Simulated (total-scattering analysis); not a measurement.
# S(Q) of aqueous LiCl, 4.1 mol/kg

The sample is aqueous LiCl, 4.1 mol/kg at 300 K, 944 atoms in a periodic box. The method: classical molecular dynamics, Joung-Cheatham ions (J. Phys. Chem. B 112, 9020 (2008)); SPC/E water (Berendsen, Grigera and Straatsma, J. Phys. Chem. 91, 6269 (1987)). The density is 1.07 g/cm³. All curves are averages over 12.5 ps.

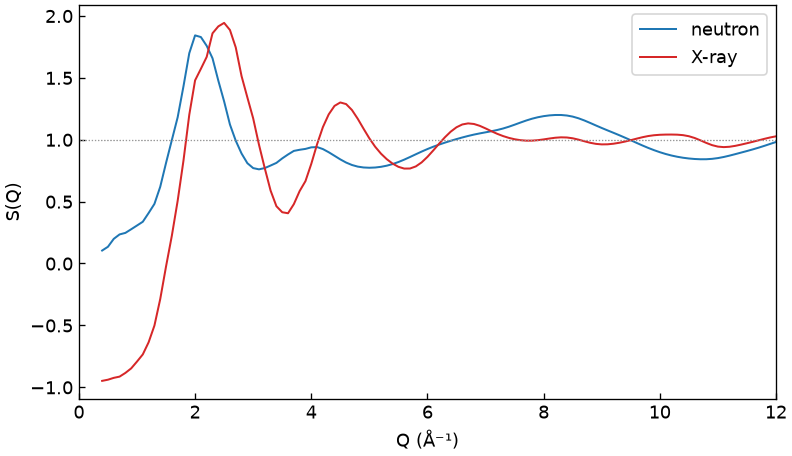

The X-ray curve is highest at Q = 2.49 Å⁻¹ (S ≈ 1.9), the neutron curve at 2.04 Å⁻¹ (S ≈ 1.9). The two differ because they weigh the pairs of atoms differently: O–O counts for 49 % with X-rays (at Q = 0, by the numbers of electrons) and 9 % with neutrons, H–H for 3 % and 46 %. For neutrons all hydrogen is taken as deuterium. The first clear peak of the X-ray curve, at 2.49 Å⁻¹, stands for a repeat length of 2π/Q = 2.52 Å. S(Q) may fall below zero in this (Faber–Ziman) form, because a smooth part from the difference between the atoms, ⟨f²⟩ − ⟨f⟩², is taken off first.

Unless a measurement is named, the values are calculated.

The run (LAMMPS, dynamics of 21800 steps in all, Li11H300Cl11O150, 944 atoms) took 71 s on 1 thread of Arm Neoverse V2, shared host.
